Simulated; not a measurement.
# CdIn2O4 (Fd-3m): the listed cell

Aim: the state of CdIn2O4 (Fd-3m) with the cell held as listed.

Method: DFT PBE, scalar-relativistic, plane waves, PAW.

1 further run of the same task is left out (set aside as unsound or not needed).

## Step 1: The starting structure

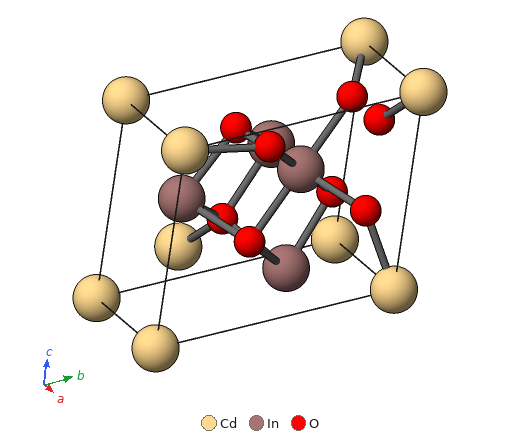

Start, viewed slightly off an axis; cadmium orange, indium brown, oxygen red. Atoms on the faces are drawn again on the opposite ones.

As a file:

```cif
data_structure
_symmetry_space_group_name_H-M 'P 1'
_symmetry_Int_Tables_number 1
_cell_length_a 6.4813
_cell_length_b 6.4813
_cell_length_c 6.4813
_cell_angle_alpha 60.000
_cell_angle_beta 60.000
_cell_angle_gamma 60.000
_cell_volume 192.52
loop_
_atom_site_label
_atom_site_type_symbol
_atom_site_fract_x
_atom_site_fract_y
_atom_site_fract_z
_atom_site_occupancy
Cd1 Cd 0.00000 0.00000 0.00000 1
Cd2 Cd 0.25000 0.25000 0.25000 1
In1 In 0.62500 0.62500 0.62500 1
In2 In 0.12500 0.62500 0.62500 1
In3 In 0.62500 0.62500 0.12500 1
In4 In 0.62500 0.12500 0.62500 1
O1 O 0.86500 0.86500 0.86500 1
O2 O 0.84500 0.38500 0.38500 1
O3 O 0.86500 0.86500 0.40500 1
O4 O 0.38500 0.84500 0.38500 1
O5 O 0.40500 0.86500 0.86500 1
O6 O 0.38500 0.38500 0.38500 1
O7 O 0.86500 0.40500 0.86500 1
O8 O 0.38500 0.38500 0.84500 1
```

## Step 2: The listed cell

Input file input.yaml:

```yaml
crystal:
  lattice:
    - [0.0, 4.583, 4.583]
    - [4.583, 0.0, 4.583]
    - [4.583, 4.583, 0.0]
  atoms:
    - { symbol: Cd, position: [0.0, 0.0, 0.0] }
    - { symbol: Cd, position: [0.25, 0.25, 0.25] }
    - { symbol: In, position: [0.625, 0.625, 0.625] }
    - { symbol: In, position: [0.125, 0.625, 0.625] }
    - { symbol: In, position: [0.625, 0.625, 0.125] }
    - { symbol: In, position: [0.625, 0.125, 0.625] }
    - { symbol: O, position: [0.865, 0.865, 0.865] }
    - { symbol: O, position: [0.845, 0.385, 0.385] }
    - { symbol: O, position: [0.865, 0.865, 0.405] }
    - { symbol: O, position: [0.385, 0.845, 0.385] }
    - { symbol: O, position: [0.405, 0.865, 0.865] }
    - { symbol: O, position: [0.385, 0.385, 0.385] }
    - { symbol: O, position: [0.865, 0.405, 0.865] }
    - { symbol: O, position: [0.385, 0.385, 0.845] }
basis:
  ecutwfc: 420
  ecutrho_ratio: 4
kpoints:
  mp_grid: { grid: [6, 6, 6] }
hamiltonian:
  xc: pbe
scf:
  occupations: { method: gaussian, width: 0.05 }
output:
  forces: true
  stress: true
  eigenvalues: true
relax:
  f_tol: 0.01
  max_steps: 40
```

Run with:

```
$ dft run input.yaml --threads 4 --pin off --max-ram 10240MiB --backend cpu --events-out ev --progress --plain --runs-dir out
```

The log of the run:

```text
Warning: output.stress: scf.convergence.dr2_threshold = 1e-7 eV (the SCF's general default) is looser than the 1.4e-9 eV advised for a printed stress (1e-10 eV for each atom of the cell: 14). What an SCF threshold leaves in a stress goes as its square root, and in the free energy as the threshold itself, and one threshold admits the most on a small cell: of the crystals measured, under no hybrid functional and no lock of the moments, on runs that ended without the residual-converged pass, on stresses that held no estimate of that error, the worst erred by over 100 MPa in a component at 1e-7 eV an atom and by under 5 at 1e-10. Every solve of this run answers to scf.convergence.dr2_threshold, and the tensor of one is reported: a single SCF on the reported geometry and on this run's grids (its basis.xc_grid and basis.ecutrho_ratio typed), with scf.convergence.dr2_threshold at 1.4e-9 eV or tighter, prints it and tightens no other solve. Else set scf.convergence.dr2_threshold to 1.4e-9 eV or tighter. The threshold is an SCF's pass mark: one that does not reach it within its budget of iterations ends unconverged, or closes short of it on a stop that the run arms, and scf.convergence.dr2_threshold's page says what that costs each kind of run
Warning: RAYON_NUM_THREADS=4 ignored (pool sized by the plan → 4); use --threads N
Engine: dft, x86_64-unknown-linux-gnu
Pseudopotentials: kind: paw
Pseudopotential: Cd, paw, valence charge 20, recommended cutoff 420 eV (normal), Cd.paw
Pseudopotential: In, paw, valence charge 13, recommended cutoff 420 eV (normal), In.paw
Pseudopotential: O, paw, valence charge 6, recommended cutoff 420 eV (normal), O.paw
Functional definition: PBE
  parameter kappa = 0.804
  parameter beta = 0.06672455060314922
  exchange = pbe_x(kappa = kappa, mu = beta*pi^2/3)
  correlation = pbe_c(beta = beta)
Crystal: 14 atoms, lattice volume = 192.522 Å³
Basis set: ecut = 420 eV, 3719 PW (Γ), exchange–correlation on 90×90×90 points (8 copies of the dense FFT grid, shifted against one another)
Bands: 84, of which v1, the nominal top of the filled ones, is band 70 counted from 1 (69 counted from 0)
Symmetry: 48 space group operations
Space group: Fd-3m (ITA 227), of the structure as read, at distance tolerance 5.8e-5 Å
k-points: 16 of 216
Non-local potential: Cd, projectors of the file, l = 0: 3, l = 1: 2, l = 2: 2, l = 3: 1
Non-local potential: In, projectors of the file, l = 0: 2, l = 1: 2, l = 2: 2, l = 3: 2
Non-local potential: O, projectors of the file, l = 0: 2, l = 1: 2, l = 2: 1
PAW form: soft (Blöchl's): semilocal exchange-correlation on the pseudo side does not see the compensation charge
PAW one-centre angular grid: Cd, 590 points (default); XC on 64 Gauss nodes
PAW one-centre angular grid: In, 590 points (default); XC on 64 Gauss nodes
PAW one-centre angular grid: O, 110 points (default); XC on 64 Gauss nodes
Initial density: superposition of atomic densities (neutral atoms: chi_scale 0, normalization atom), corrected by the library's trained network
Initial wavefunctions: pseudopotential atomic-orbital guess
Functional: x = pbe(κ = 0.804, μ = 0.2195149727645171), c = pbe(β = 0.06672455060314922)
SCF iter   1: F=—  HF=-43439.779503 eV  |F-HF|=—  |Δ(HF+E_count)|=         —  Δρ=1.02e-3  dr2=1.59e-3  ethr=1.77e-3  ⟨swp⟩=6.0  Hψ=4791  notcnv=0  defer=14
preconditioner: auto → Resta (q_TF=auto, 2.587 Å⁻¹)  ε∞=4.9  [insulator: Δε(μ)=1.065 eV  Ē_g=15.141 eV  σ=0.050 eV  W_gap=1.00  n_scr=58 (ndim 8)  ℏωp=29.8 eV  f_vac=0.063  D(μ)=0.00/eV (n_scr^D=0)  ε∞_Penn≈4.9]
SCF iter   2: F=—  HF=-43439.780931 eV  |F-HF|=—  |Δ(HF+E_count)|=   1.43e-3  Δρ=4.25e-4  dr2=1.29e-4  ethr=1.13e-6  ⟨swp⟩=2.4  Hψ=2555  notcnv=0  defer=41
SCF iter   3: F=—  HF=-43439.781353 eV  |F-HF|=—  |Δ(HF+E_count)|=   4.22e-4  Δρ=2.22e-4  dr2=4.94e-5  ethr=9.18e-8  ⟨swp⟩=2.6  Hψ=2081  notcnv=0  defer=41
SCF iter   4: F=—  HF=-43439.781527 eV  |F-HF|=—  |Δ(HF+E_count)|=   1.74e-4  Δρ=2.76e-5  dr2=1.22e-6  ethr=1.79e-9  ⟨swp⟩=8.1  Hψ=6514  notcnv=0
iter 5 did not close the SCF: its close was put off for the readings that it lacked (scf_convergence_deferred on its scf_iter line)
SCF iter   5: F=-43439.781529 eV  HF=-43439.781529 eV  |F-HF|=1.42e-7  |Δ(HF+E_count)|=   2.17e-6  Δρ=1.09e-5  dr2=2.13e-7  ethr=8.71e-10  ⟨swp⟩=2.0  Hψ=1754  notcnv=0
SCF iter   6: F=-43439.781529 eV  HF=-43439.781529 eV  |F-HF|=1.22e-8  |Δ(HF+E_count)|=   1.96e-7  Δρ=2.81e-6  dr2=1.26e-8  ethr=1.52e-10  ⟨swp⟩=2.9  Hψ=4195  notcnv=0
SCF 1 converged in 6 iterations: F = -43439.781529 eV  dr2 = 1.26e-8
relax step   1: F+E_penalty+E_count = -43439.78152918 eV  Δ(F+E_penalty+E_count) = +0.000e0 eV  max|allowed force component| = 4.711e-1 eV/Å  Δτ_max = 0.0000 Å  (6 SCF iters, dr2 threshold 2.50e-6 eV, accepted)
Initial density: handed on by an earlier stage of this run
Initial wavefunctions: those handed on with the density
iter 1 solved again at ethr=4.31e-6 eV; its pass at ethr=3.10e-3 eV (dr2=6.04e-3 eV) is discarded
SCF iter   1: F=—  HF=-43439.904029 eV  |F-HF|=—  |Δ(HF+E_count)|=         —  Δρ=2.85e-3  dr2=6.28e-3  ethr=4.31e-6  ⟨swp⟩=2.0  Hψ=4074  notcnv=0  defer=108
preconditioner: auto → Resta (q_TF=auto, 2.587 Å⁻¹)  ε∞=4.9  [insulator: Δε(μ)=1.128 eV  Ē_g=15.169 eV  σ=0.050 eV  W_gap=1.00  n_scr=58 (ndim 8)  ℏωp=29.8 eV  f_vac=0.065  D(μ)=0.00/eV (n_scr^D=0)  ε∞_Penn≈4.9]
SCF iter   2: F=—  HF=-43439.903750 eV  |F-HF|=—  |Δ(HF+E_count)|=   2.79e-4  Δρ=1.34e-3  dr2=9.15e-4  ethr=4.31e-6  ⟨swp⟩=2.0  Hψ=1748  notcnv=0  defer=108
SCF iter   3: F=—  HF=-43439.903984 eV  |F-HF|=—  |Δ(HF+E_count)|=   2.34e-4  Δρ=5.60e-4  dr2=2.05e-4  ethr=6.53e-7  ⟨swp⟩=2.9  Hψ=2180  notcnv=0  defer=108
SCF iter   4: F=-43439.904052 eV  HF=-43439.904050 eV  |F-HF|=1.65e-6  |Δ(HF+E_count)|=   6.62e-5  Δρ=5.88e-5  dr2=6.05e-6  ethr=9.91e-9  ⟨swp⟩=10.1  Hψ=6190  notcnv=0
SCF 2 converged in 4 iterations: F = -43439.904052 eV  dr2 = 6.05e-6
relax step   2: F+E_penalty+E_count = -43439.90405187 eV  Δ(F+E_penalty+E_count) = -1.225e-1 eV  max|allowed force component| = 1.656e-2 eV/Å  Δτ_max = 0.0392 Å  (4 SCF iters, dr2 threshold 1.39e-5 eV, accepted)
iter 1 solved again at ethr=4.31e-9 eV; its pass at ethr=3.10e-3 eV (dr2=6.04e-6 eV) is discarded
SCF iter   1: F=—  HF=-43439.903930 eV  |F-HF|=—  |Δ(HF+E_count)|=         —  Δρ=5.89e-5  dr2=6.03e-6  ethr=4.31e-9  ⟨swp⟩=1.0  Hψ=3232  notcnv=0
preconditioner: auto → Resta (q_TF=auto, 2.587 Å⁻¹)  ε∞=4.9  [insulator: Δε(μ)=1.111 eV  Ē_g=15.156 eV  σ=0.050 eV  W_gap=1.00  n_scr=58 (ndim 8)  ℏωp=29.8 eV  f_vac=0.064  D(μ)=0.00/eV (n_scr^D=0)  ε∞_Penn≈4.9]
SCF iter   2: F=—  HF=-43439.904052 eV  |F-HF|=—  |Δ(HF+E_count)|=   1.22e-4  Δρ=3.61e-5  dr2=2.62e-6  ethr=4.31e-9  ⟨swp⟩=2.0  Hψ=1301  notcnv=0
SCF iter   3: F=—  HF=-43439.904053 eV  |F-HF|=—  |Δ(HF+E_count)|=   1.47e-6  Δρ=1.00e-5  dr2=1.65e-7  ethr=1.87e-9  ⟨swp⟩=2.0  Hψ=2228  notcnv=0
SCF iter   4: F=-43439.904053 eV  HF=-43439.904053 eV  |F-HF|=1.03e-8  |Δ(HF+E_count)|=   2.43e-8  Δρ=3.77e-6  dr2=2.79e-8  ethr=7.14e-11  ⟨swp⟩=6.0  Hψ=4383  notcnv=0
SCF 3 converged in 4 iterations: F = -43439.904053 eV  dr2 = 2.79e-8
relax step   3: F+E_penalty+E_count = -43439.90405307 eV  Δ(F+E_penalty+E_count) = -1.203e-6 eV  max|allowed force component| = 1.658e-2 eV/Å  Δτ_max = 0.0000 Å  (4 SCF iters, accepted)
SCF iter   1: F=—  HF=-43439.904089 eV  |F-HF|=—  |Δ(HF+E_count)|=         —  Δρ=1.00e-4  dr2=7.82e-6  ethr=5.49e-8  ⟨swp⟩=2.3  Hψ=2684  notcnv=0  defer=3
preconditioner: auto → Resta (q_TF=auto, 2.587 Å⁻¹)  ε∞=4.9  [insulator: Δε(μ)=1.110 eV  Ē_g=15.155 eV  σ=0.050 eV  W_gap=1.00  n_scr=58 (ndim 8)  ℏωp=29.8 eV  f_vac=0.063  D(μ)=0.00/eV (n_scr^D=0)  ε∞_Penn≈4.9]
SCF iter   2: F=—  HF=-43439.904208 eV  |F-HF|=—  |Δ(HF+E_count)|=   1.19e-4  Δρ=4.59e-5  dr2=1.07e-6  ethr=5.59e-9  ⟨swp⟩=2.0  Hψ=1875  notcnv=0  defer=3
SCF iter   3: F=—  HF=-43439.904208 eV  |F-HF|=—  |Δ(HF+E_count)|=   2.94e-7  Δρ=1.96e-5  dr2=2.41e-7  ethr=7.66e-10  ⟨swp⟩=2.9  Hψ=2204  notcnv=0  defer=3
SCF iter   4: F=-43439.904208 eV  HF=-43439.904208 eV  |F-HF|=1.19e-9  |Δ(HF+E_count)|=   8.85e-8  Δρ=1.94e-6  dr2=5.58e-9  ethr=7.14e-11  ⟨swp⟩=8.4  Hψ=4748  notcnv=0
SCF 4 converged in 4 iterations: F = -43439.904208 eV  dr2 = 5.58e-9
relax step   4: F+E_penalty+E_count = -43439.90420843 eV  Δ(F+E_penalty+E_count) = -1.554e-4 eV  max|allowed force component| = 2.111e-4 eV/Å  Δτ_max = 0.0014 Å  (4 SCF iters, accepted)
SCF converged after 4 iterations
Free energy (F): -43439.904208 eV
Harris-Foulkes:  -43439.904208 eV  (|F-HF|=1.19e-9)
Internal energy: -43439.904208 eV  (E = F + TS)
E sigma→0 (E₀):  -43439.904208 eV
Fermi energy:    9.272393 eV
--- Per-component energies (eV) ---
  E_band       = -858.891346
  E_kinetic    = 3395.656237
  E_local      = -13282.544968  (includes V_loc(G=0)·N_el)
  E_nonlocal   = 1942.107164
  E_hartree    = 5647.013671
  E_xc         = -1799.140034
  E_vxc        = -1587.858151  (∫ρ·V_xc dr)
  E_paw        = -26078.203710  (= ΣΔE_a)
  E_vpaw       = -2620.300491  (= ΣTr[D̂ρ^β])
  E_aug_tail   = 0.019520  (compensation charges beyond the density's cutoff)
  E_ewald      = -13264.812088
  E_smearing   = -0.000000  (= −TS)
  E_closure    = -0.000000  (closes the sum)
  Σ components = -43439.904208   (vs F -43439.904208, Δ=0.00e0)
--- Forces (eV/Å), atoms counted from 1 ---
  atom   1  Cd     0.00000000     0.00000000     0.00000000
  atom   2  Cd     0.00000000    -0.00000000     0.00000000
  atom   3  In     0.00000000    -0.00000000     0.00000000
  atom   4  In     0.00000000     0.00000000    -0.00000000
  atom   5  In     0.00000000    -0.00000000     0.00000000
  atom   6  In     0.00000000    -0.00000000    -0.00000000
  atom   7  O     -0.00021109    -0.00021109    -0.00021109
  atom   8  O      0.00021109    -0.00021109    -0.00021109
  atom   9  O      0.00021109     0.00021109    -0.00021109
  atom  10  O     -0.00021109     0.00021109    -0.00021109
  atom  11  O     -0.00021109     0.00021109     0.00021109
  atom  12  O      0.00021109     0.00021109     0.00021109
  atom  13  O      0.00021109    -0.00021109     0.00021109
  atom  14  O     -0.00021109    -0.00021109     0.00021109
  max |Σ_I F_I| component: 2.31e-17 eV/Å
--- Stress (GPa, compression-positive) ---
        6.890877      -0.000000       0.000000
       -0.000000       6.890877       0.000000
        0.000000       0.000000       6.890877
  P = ⅓ Tr σ = 6.8909 GPa (68.909 kbar)
--- Band table (eV; the first three rows and the last of 16) ---
  k-point 0: bands = ["-90.9457", "-90.9457", "-52.0424", "-52.0424", "-52.0424", "-52.0421", "-52.0421", "-52.0421", "-8.7261", "-8.1248", "-8.1248", "-8.1248", "-7.8192", "-7.5918", "-7.5918", "-7.5918", "-3.6321", "-3.5932", "-3.5932", "-3.3563", "-3.3563", "-3.3563", "-3.3291", "-3.3291", "-3.3291", "-3.1955", "-3.1955", "-3.0851", "-3.0851", "-3.0851", "-2.9429", "-2.9429", "-2.9429", "-2.2820", "-2.2820", "-2.2820", "2.6748", "2.6748", "2.8158", "2.8158", "2.8158", "2.8586", "2.8586", "2.8586", "3.0054", "3.0054", "3.9020", "3.9657", "3.9657", "3.9657", "4.0706", "5.3973", "5.3973", "6.7024", "6.7024", "6.7024", "7.0109", "7.0109", "7.0109", "8.3069", "8.3069", "8.3069", "8.5399", "8.5399", "8.5399", "8.5922", "8.5922", "8.5922", "8.6567", "8.6567", "9.8250", "13.8949", "14.4768", "14.4768", "14.4768", "14.9748", "14.9748", "14.9748", "15.9288", "17.4400", "17.4400", "17.4400", "19.1204", "19.3306"]
  k-point 1: bands = ["-90.9457", "-90.9457", "-52.0424", "-52.0424", "-52.0424", "-52.0421", "-52.0421", "-52.0421", "-8.6800", "-8.1260", "-8.0991", "-8.0991", "-7.8546", "-7.6270", "-7.6270", "-7.6159", "-3.6048", "-3.5645", "-3.5645", "-3.3503", "-3.3427", "-3.3427", "-3.3298", "-3.2954", "-3.2954", "-3.1852", "-3.1852", "-3.1128", "-3.0866", "-3.0866", "-2.9666", "-2.9666", "-2.9429", "-2.3515", "-2.3515", "-2.2805", "2.6542", "2.6796", "2.6796", "2.7822", "2.7836", "2.7836", "2.8786", "2.8786", "2.9939", "2.9939", "3.9680", "4.0732", "4.0732", "4.1883", "4.3764", "5.4593", "5.4593", "6.5478", "6.6941", "6.6941", "6.9782", "6.9782", "7.0528", "7.7158", "8.2404", "8.2404", "8.2963", "8.4147", "8.4147", "8.5262", "8.5262", "8.5379", "8.6561", "8.6561", "10.4578", "14.0007", "14.6377", "14.6580", "14.6580", "14.7740", "15.2526", "15.2526", "16.1728", "17.4098", "17.4098", "17.6189", "19.1184", "19.3175"]
  k-point 2: bands = ["-90.9457", "-90.9457", "-52.0424", "-52.0424", "-52.0424", "-52.0422", "-52.0421", "-52.0421", "-8.5645", "-8.1247", "-8.0322", "-8.0322", "-7.9683", "-7.7124", "-7.7124", "-7.6478", "-3.5396", "-3.5145", "-3.5145", "-3.3350", "-3.3310", "-3.2958", "-3.2958", "-3.2433", "-3.2433", "-3.1833", "-3.1354", "-3.1354", "-3.0937", "-3.0937", "-3.0019", "-3.0019", "-2.9429", "-2.5244", "-2.5244", "-2.2775", "2.4871", "2.6252", "2.6891", "2.6891", "2.7385", "2.7385", "2.9050", "2.9050", "2.9667", "2.9667", "4.0912", "4.3346", "4.3346", "4.6739", "4.9844", "5.5170", "5.5170", "6.3015", "6.6369", "6.6369", "6.7758", "7.0547", "7.0547", "7.1477", "7.7455", "7.9489", "7.9489", "8.1640", "8.1640", "8.4193", "8.4518", "8.4518", "8.6968", "8.6968", "11.5291", "13.5638", "14.7114", "15.0837", "15.0837", "15.1693", "15.7981", "15.7981", "16.6683", "17.4620", "17.4620", "18.1566", "18.9302", "18.9531"]
  k-point 15: bands = ["-90.9457", "-90.9457", "-52.0425", "-52.0425", "-52.0423", "-52.0423", "-52.0421", "-52.0421", "-8.2822", "-8.2822", "-7.9721", "-7.9721", "-7.8572", "-7.8572", "-7.8219", "-7.8219", "-3.4007", "-3.4007", "-3.3766", "-3.3766", "-3.3493", "-3.3493", "-3.2330", "-3.2330", "-3.1832", "-3.1832", "-3.1437", "-3.1437", "-3.1116", "-3.1116", "-3.0140", "-3.0140", "-2.7894", "-2.7894", "-2.5286", "-2.5286", "2.4104", "2.4104", "2.6722", "2.6722", "2.8125", "2.8125", "2.8832", "2.8832", "2.8932", "2.8932", "4.4649", "4.4649", "5.1302", "5.1302", "5.7295", "5.7295", "6.0721", "6.0721", "6.1707", "6.1707", "6.3950", "6.3950", "7.1961", "7.1961", "7.5166", "7.5166", "7.6965", "7.6965", "8.0219", "8.0219", "8.2718", "8.2718", "8.6003", "8.6003", "13.5464", "13.5464", "14.1850", "14.1850", "15.7843", "15.7843", "16.6181", "16.6181", "17.7382", "17.7382", "18.2577", "18.2577", "18.8579", "18.8579"]
--- Relaxed structure (4 steps of the walk, 4 accepted, 0 SCFs on fresh bases) ---
  F+E_penalty+E_count = -43439.90420843 eV   max|allowed force component| = 2.111e-4 eV/Å
  atoms:
    - { symbol: Cd, position: [-1.630646015474133e-19, -3.8273712176672586e-19, 2.6952128442292606e-19] }
    - { symbol: Cd, position: [0.25, 0.25, 0.25] }
    - { symbol: In, position: [0.6249999999999999, 0.6249999999999999, 0.6249999999999999] }
    - { symbol: In, position: [0.125, 0.6249999999999999, 0.6249999999999998] }
    - { symbol: In, position: [0.6249999999999999, 0.6249999999999999, 0.125] }
    - { symbol: In, position: [0.6249999999999999, 0.125, 0.6249999999999998] }
    - { symbol: O, position: [0.8626202586241848, 0.8626202586241848, 0.8626202586241848] }
    - { symbol: O, position: [0.8378607758725545, 0.3873797413758151, 0.3873797413758151] }
    - { symbol: O, position: [0.8626202586241848, 0.8626202586241848, 0.4121392241274454] }
    - { symbol: O, position: [0.3873797413758151, 0.8378607758725545, 0.3873797413758151] }
    - { symbol: O, position: [0.4121392241274454, 0.8626202586241848, 0.8626202586241849] }
    - { symbol: O, position: [0.3873797413758151, 0.3873797413758151, 0.3873797413758151] }
    - { symbol: O, position: [0.8626202586241848, 0.4121392241274454, 0.8626202586241849] }
    - { symbol: O, position: [0.3873797413758151, 0.3873797413758151, 0.8378607758725545] }
```

Wall time 20 s (4 threads of Intel Xeon at 2.70GHz, shared host); peak memory 0.82 GiB.

Relaxation path:

```tsv
step	energy from step 1 (meV/atom)	largest force component (eV/Å)
1	0.0	0.471
2	-8.8	0.017
3	-8.8	0.017
4	-8.8	0.000
```

Step 1 is the start.

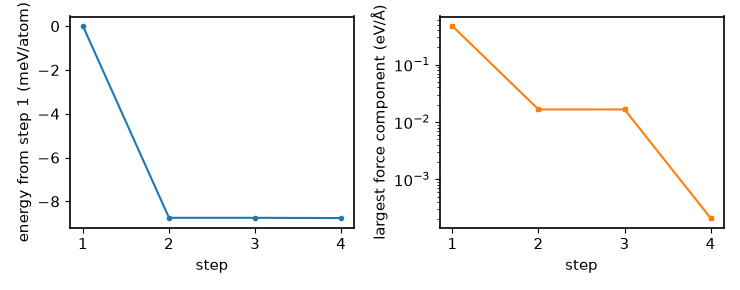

Energy and largest force along the relaxation.

This gives: volume 13.752 Å³/atom, pressure 6.89 GPa, gap on the mesh 1.11 eV.

## Step 3: Summary of results

```
         quantity                                                                      value
           volume                                                             13.752 Å³/atom
         pressure                                                                   6.89 GPa
conventional cell  a = 9.166 Å, b = 9.166 Å, c = 9.166 Å, α = 90.00°, β = 90.00°, γ = 90.00°
  gap on the mesh                                                                    1.11 eV
```

Held at the listed cell, this level shows 6.9 GPa, so it wants a larger volume.

The gaps are Kohn-Sham values of a semilocal functional, not quasiparticle or optical gaps. Such gaps usually fall short of the measured ones.
